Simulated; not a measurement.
# C₆H₇B: one molecule under many settings, part 2 of 2

Gaussian basis; the settings change from run to run. The steps go on from the part before.

## (6) r2SCANh/def2-TZVPP

This run has D4 dispersion.

File in.yaml:

```yaml
crystal:
  periodic: [false, false, false]
  atoms:
    - {symbol: B, position_ang: [-0.426947, -1.863247, 1.463884]}
    - {symbol: C, position_ang: [-0.155809, -0.677614, 0.532641]}
    - {symbol: C, position_ang: [-0.017492, -0.859808, -0.851922]}
    - {symbol: C, position_ang: [0.227653, 0.208442, -1.696292]}
    - {symbol: C, position_ang: [0.340393, 1.488559, -1.168743]}
    - {symbol: C, position_ang: [0.208401, 1.700513, 0.197771]}
    - {symbol: C, position_ang: [-0.036996, 0.627119, 1.035522]}
    - {symbol: H, position_ang: [-0.524325, -2.970929, 1.018464]}
    - {symbol: H, position_ang: [-0.543189, -1.690305, 2.643470]}
    - {symbol: H, position_ang: [-0.106082, -1.861436, -1.259545]}
    - {symbol: H, position_ang: [0.331810, 0.051133, -2.763784]}
    - {symbol: H, position_ang: [0.532793, 2.327998, -1.828100]}
    - {symbol: H, position_ang: [0.297781, 2.702442, 0.601849]}
    - {symbol: H, position_ang: [-0.140989, 0.788031, 2.103488]}
basis:
  gaussian: {orbitals: def2-TZVPP}
hamiltonian: {xc: {name: r2SCANh}, dispersion: d4}
output: {forces: true}
```

On the command line:

```sh
$ dft run in.yaml --threads 4 --pin off --events-out ev --progress --plain --max-ram 11315MiB
```

What it wrote, cut to the lines that bear on the results:

```text
Functional definition: r2SCANh
  name "r2SCANh"
  cite "Bursch, Neugebauer, Ehlert & Grimme, J. Chem. Phys. 156, 134105 (2022) doi:10.1063/5.0086040"
  cite "Furness, Kaplan, Ning, Perdew & Sun, J. Phys. Chem. Lett. 11, 8208 (2020) doi:10.1021/acs.jpclett.0c02405"
  cite "Furness, Kaplan, Ning, Perdew & Sun, J. Phys. Chem. Lett. 11, 9248 (2020) doi:10.1021/acs.jpclett.0c03077"
  parent r2scan
[...]
1662 factors; their error is unknown
[...]
mean field -7009.77321557 eV, -257.6044142772 hartree, gradient 8.5e-5 eV, S^2 0.000000; 0 other end points of the search recorded, 0 dependent functions left out
[...]
reference -7009.77322869 eV, -257.6044147594 hartree; 24, 24 occupied and 291, 291 virtual orbitals, 1662 factors
Total energy: -7009.87060775 eV, -257.6079933738 hartree
Atom 0 at    -0.426947    -1.863247     1.463884 Å, force    -0.014418    -0.063060     0.049470 eV/Å
[...]
Atom 4 at     0.340393     1.488559    -1.168743 Å, force     0.020899     0.090421    -0.071451 eV/Å
Atom 5 at     0.208401     1.700513     0.197771 Å, force     0.007466     0.093758     0.046377 eV/Å
Atom 6 at    -0.036996     0.627119     1.035522 Å, force    -0.004534     0.052985     0.096487 eV/Å
Atom 7 at    -0.524325    -2.970929     1.018464 Å, force     0.006589     0.073173     0.024283 eV/Å
Atom 8 at    -0.543189    -1.690305     2.643470 Å, force     0.008421    -0.006461    -0.076705 eV/Å
Atom 9 at    -0.106082    -1.861436    -1.259545 Å, force     0.005728     0.065987     0.027722 eV/Å
Atom 10 at     0.331810     0.051133    -2.763784 Å, force    -0.006369     0.012679     0.070590 eV/Å
Atom 11 at     0.532793     2.327998    -1.828100 Å, force    -0.013132    -0.056243     0.044373 eV/Å
Atom 12 at     0.297781     2.702442     0.601849 Å, force    -0.005863    -0.065650    -0.028787 eV/Å
Atom 13 at    -0.140989     0.788031     2.103488 Å, force     0.006933    -0.011615    -0.070446 eV/Å
Dipole moment:     0.065816     0.287421    -0.225751 e Å
```

Wall time 12 s (4 threads of Arm Neoverse V2, shared host); peak memory 1.1 GiB.

Largest force 0.117 eV/Å, dipole 1.78 D.

## (7) SVWN5/cc-pVTZ

Changes to in.yaml since step 6:

```diff
@@ -18,4 +18,4 @@
 basis:
-  gaussian: {orbitals: def2-TZVPP}
-hamiltonian: {xc: {name: r2SCANh}, dispersion: d4}
+  gaussian: {orbitals: cc-pVTZ}
+hamiltonian: {xc: {name: SVWN5}}
 output: {forces: true}
```

Same command.

What it wrote, cut to the lines that bear on the results:

```text
Functional definition: SVWN5
  name "SVWN5"
  cite "Dirac, Proc. Camb. Phil. Soc. 26, 376 (1930) doi:10.1017/S0305004100016108"
  cite "Slater, Phys. Rev. 81, 385 (1951) doi:10.1103/PhysRev.81.385"
  cite "Vosko, Wilk & Nusair, Can. J. Phys. 58, 1200 (1980) doi:10.1139/p80-159"
[...]
1616 factors; their error is unknown
[...]
mean field -6947.83180571 eV, -255.3281094502 hartree, gradient 2.0e-5 eV, S^2 0.000000; 0 other end points of the search recorded, 0 dependent functions left out
[...]
reference -6947.83184589 eV, -255.3281109267 hartree; 24, 24 occupied and 284, 284 virtual orbitals, 1616 factors
Total energy: -6947.83184589 eV, -255.3281109267 hartree
Atom 0 at    -0.426947    -1.863247     1.463884 Å, force     0.082986     0.363035    -0.285189 eV/Å
Atom 1 at    -0.155809    -0.677614     0.532641 Å, force    -0.040682    -0.180687     0.141999 eV/Å
[...]
Atom 4 at     0.340393     1.488559    -1.168743 Å, force    -0.069146    -0.302402     0.237122 eV/Å
Atom 5 at     0.208401     1.700513     0.197771 Å, force    -0.037927    -0.395193    -0.135485 eV/Å
Atom 6 at    -0.036996     0.627119     1.035522 Å, force     0.045688    -0.002999    -0.394010 eV/Å
Atom 7 at    -0.524325    -2.970929     1.018464 Å, force    -0.010023    -0.159627    -0.101771 eV/Å
Atom 8 at    -0.543189    -1.690305     2.643470 Å, force    -0.012613     0.061459     0.178845 eV/Å
Atom 9 at    -0.106082    -1.861436    -1.259545 Å, force    -0.033289    -0.330037    -0.099304 eV/Å
Atom 10 at     0.331810     0.051133    -2.763784 Å, force     0.031496    -0.047695    -0.321337 eV/Å
Atom 11 at     0.532793     2.327998    -1.828100 Å, force     0.057656     0.252513    -0.198163 eV/Å
Atom 12 at     0.297781     2.702442     0.601849 Å, force     0.026595     0.301591     0.122102 eV/Å
Atom 13 at    -0.140989     0.788031     2.103488 Å, force    -0.037805     0.018801     0.343758 eV/Å
Dipole moment:     0.073618     0.321509    -0.252524 e Å
```

Wall time 2.7 s (4 threads of Arm Neoverse V2, shared host).

Largest force 0.469 eV/Å, dipole 2.00 D.

## (8) B2GP-PLYP/def2-TZVP

This run has multiplicity 3, a grid of angular degree 11, the search for lower states set to full.

Changes to in.yaml since step 7:

```diff
@@ -18,4 +18,6 @@
 basis:
-  gaussian: {orbitals: cc-pVTZ}
-hamiltonian: {xc: {name: SVWN5}}
+  gaussian: {orbitals: def2-TZVP, final_grid: {core_spheres: 5, valence_spheres: 4, degree: 11}}
+magnetization: {spin_polarized: true, initial_magnetization: 2}
+hamiltonian: {xc: {name: B2GP-PLYP}}
+scf: {lower_state_search: full}
 output: {forces: true}
```

Same command.

What it wrote, cut to the lines that bear on the results:

```text
Functional definition: B2GP-PLYP
  name "B2GP-PLYP"
  cite "Karton, Tarnopolsky, Lamère, Schatz & Martin, J. Phys. Chem. A 112, 12868 (2008) doi:10.1021/jp801805p"
  cite "Becke, Phys. Rev. A 38, 3098 (1988) doi:10.1103/PhysRevA.38.3098"
  cite "Lee, Yang & Parr, Phys. Rev. B 37, 785 (1988) doi:10.1103/PhysRevB.37.785"
[...]
1732 factors; integrals over basis functions are off by at most 1.1e-3 eV
[...]
mean field -6991.19235022 eV, -256.9215800703 hartree, gradient 2.8e-6 eV, S^2 2.121563; 12 other end points of the search recorded, 0 dependent functions left out
7 core orbitals not correlated: weight in the atoms' cores, before any rotation towards them, 1.000 or more for the frozen orbitals, at most 0.000 for the correlated occupied ones
reference -6991.19246031 eV, -256.9215841158 hartree; 18, 16 occupied and 234, 236 virtual orbitals, 1732 factors
[...]
Atom 4 at     0.340393     1.488559    -1.168743 Å, force     0.391996     3.126802     0.297972 eV/Å
Atom 5 at     0.208401     1.700513     0.197771 Å, force    -0.206522    -0.396302     1.291817 eV/Å
Atom 6 at    -0.036996     0.627119     1.035522 Å, force     0.542968     4.345789     0.421337 eV/Å
Atom 7 at    -0.524325    -2.970929     1.018464 Å, force     0.026524     0.164870    -0.039701 eV/Å
Atom 8 at    -0.543189    -1.690305     2.643470 Å, force     0.026544     0.084160    -0.126352 eV/Å
Atom 9 at    -0.106082    -1.861436    -1.259545 Å, force     0.016504     0.169940     0.054692 eV/Å
Atom 10 at     0.331810     0.051133    -2.763784 Å, force    -0.016558    -0.024786     0.114010 eV/Å
Atom 11 at     0.532793     2.327998    -1.828100 Å, force    -0.027118    -0.102584     0.110504 eV/Å
Atom 12 at     0.297781     2.702442     0.601849 Å, force    -0.010595    -0.134612    -0.068889 eV/Å
Atom 13 at    -0.140989     0.788031     2.103488 Å, force     0.019177     0.000378    -0.160464 eV/Å
Dipole moment:     0.153402     0.659952    -0.538055 e Å
```

Wall time 99 s (4 threads of Arm Neoverse V2, shared host); peak memory 1.3 GiB.

Largest force 4.400 eV/Å, dipole 4.16 D, ⟨S²⟩ 2.122. The spin excess of 0.12 shows a contaminated determinant.

## (9) MP2/6-31G

Changes to in.yaml since step 8:

```diff
@@ -18,6 +18,4 @@
 basis:
-  gaussian: {orbitals: def2-TZVP, final_grid: {core_spheres: 5, valence_spheres: 4, degree: 11}}
-magnetization: {spin_polarized: true, initial_magnetization: 2}
-hamiltonian: {xc: {name: B2GP-PLYP}}
-scf: {lower_state_search: full}
-output: {forces: true}
+  gaussian: {orbitals: 6-31G}
+hamiltonian: {xc: {name: HF}}
+correlation: {method: mp2}
```

Launched as before.

What it wrote:

```text
Functional definition: HF
  name "HF"
  cite "Fock, Z. Phys. 61, 126 (1930) doi:10.1007/BF01340294"
  parent pbe
  exchange = exact_x
  correlation = 0
1112 factors; integrals over basis functions are off by at most 2.5e-4 eV
mean field evaluation 1: about -6960.0339 eV, gradient 2.7e1 eV
mean field evaluation 2: about -6960.0403 eV, gradient 2.7e1 eV
mean field evaluation 4: about -6962.5820 eV, gradient 2.9e0 eV
mean field evaluation 8: about -6962.6065 eV, gradient 1.7e-2 eV
mean field -6962.60645962 eV, -255.8710679670 hartree, gradient 1.6e-6 eV, S^2 0.000000; 0 other end points of the search recorded, 0 dependent functions left out; unrestricted orbitals would lower it
mean field evaluation 16: about -6962.6926 eV, gradient 8.4e-2 eV
7 core orbitals not correlated: weight in the atoms' cores, before any rotation towards them, 1.000 or more for the frozen orbitals, at most 0.000 for the correlated occupied ones
reference -6962.60645962 eV, -255.8710679670 hartree; 17, 17 occupied and 53, 53 virtual orbitals, 1112 factors
second order -15.30095877 eV of doubles, -0.00000000 eV of singles
Total energy: -6977.90741840 eV, -256.4333678305 hartree
```

Run time: 0.6 s. Hardware: 4 threads of Arm Neoverse V2, shared host.

## (10) CAM-B3LYP/aug-pcseg-2

This run has finite nuclei, D3(BJ) dispersion, the search for lower states set to light.

Changes to in.yaml since step 9:

```diff
@@ -18,4 +18,4 @@
 basis:
-  gaussian: {orbitals: 6-31G}
-hamiltonian: {xc: {name: HF}}
-correlation: {method: mp2}
+  gaussian: {orbitals: aug-pcseg-2, nuclear_model: gaussian}
+hamiltonian: {xc: {name: CAM-B3LYP}, dispersion: d3bj}
+scf: {lower_state_search: light}
```

Same command.

What it wrote, cut to the lines that bear on the results:

```text
Functional definition: CAM-B3LYP
  name "CAM-B3LYP"
  cite "Yanai, Tew & Handy, Chem. Phys. Lett. 393, 51 (2004) doi:10.1016/j.cplett.2004.06.011"
  cite "Iikura, Tsuneda, Yanai & Hirao, J. Chem. Phys. 115, 3540 (2001) doi:10.1063/1.1383587"
  cite "Becke, Phys. Rev. A 38, 3098 (1988) doi:10.1103/PhysRevA.38.3098"
  cite "Lee, Yang & Parr, Phys. Rev. B 37, 785 (1988) doi:10.1103/PhysRevB.37.785"
  cite "Vosko, Wilk & Nusair, Can. J. Phys. 58, 1200 (1980) doi:10.1139/p80-159"
[...]
  # Exact exchange under (alpha + beta erf(omega r))/r, Becke's under what is left of 1/r.
[...]
1835 factors; their error is unknown
913 factors; integrals over basis functions are off by at most 4.0e-5 eV
[...]
mean field -7010.22268421 eV, -257.6209319452 hartree, gradient 7.1e-5 eV, S^2 0.000000; 0 other end points of the search recorded, 4 dependent functions left out
reference -7010.22285906 eV, -257.6209383706 hartree; 24, 24 occupied and 455, 455 virtual orbitals, 1835 factors
Total energy: -7010.50758673 eV, -257.6314019197 hartree
```

Wall time 18 s (4 threads of Arm Neoverse V2, shared host); peak memory 2.1 GiB.

## (11) The runs in one table

```
                level  charge  multiplicity  geometry  functions  energy (eV)     time
        revPBE/STO-3G       0             1   relaxed         42    -6925.143    0.6 s
     wB97X/def2-mTZVP      -1             2    scaled        154    -6995.623     73 s
    B97M-V/cc-pVTZ-DK       0             1    shaken        308    -7016.800     16 s
   B3LYP/ANO-RCC-VTZP       1             2   relaxed        308    -7008.231  7.2 min
   r2SCANh/def2-TZVPP       0             1   relaxed        315    -7009.871     12 s
        SVWN5/cc-pVTZ       0             1   relaxed        308    -6947.832    2.7 s
  B2GP-PLYP/def2-TZVP       0             3   relaxed        259    -7002.238     99 s
            MP2/6-31G       0             1   relaxed         77    -6977.907    0.6 s
CAM-B3LYP/aug-pcseg-2       0             1   relaxed        483    -7010.508     18 s
```

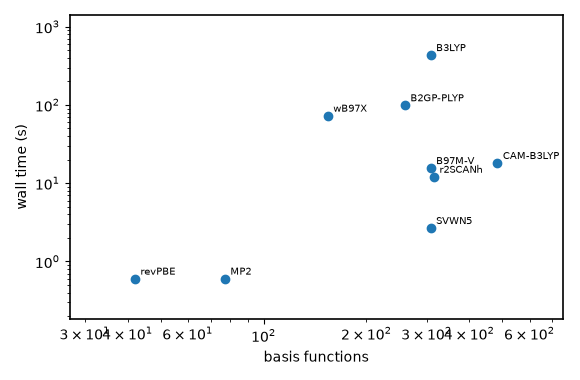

Wall time against the number of basis functions (shared host).

## (12) Outcome

The summary covers parts 1 to 2.

```
                                         quantity                        value
                                             runs                            9
                                         quickest         revPBE/STO-3G, 0.6 s
                                          slowest  B3LYP/ANO-RCC-VTZP, 7.2 min
spread of total energies, same state and geometry                      85.4 eV
                  dipole, same state and geometry               1.66 to 2.00 D
```

**Reading.** Run time spans a factor of 719, from revPBE/STO-3G to B3LYP/ANO-RCC-VTZP. The jobs differ in tasks and options as well as level. Total energies at one charge and spin differ by 85 eV between levels, so only differences within one level mean anything. At the PBE0-D4/def2-TZVP geometry and in the same state, the sound runs without point charges leave forces up to 1.52 eV/Å (revPBE/STO-3G). At that geometry and state the dipole changes by 20 % between the lowest and highest value.
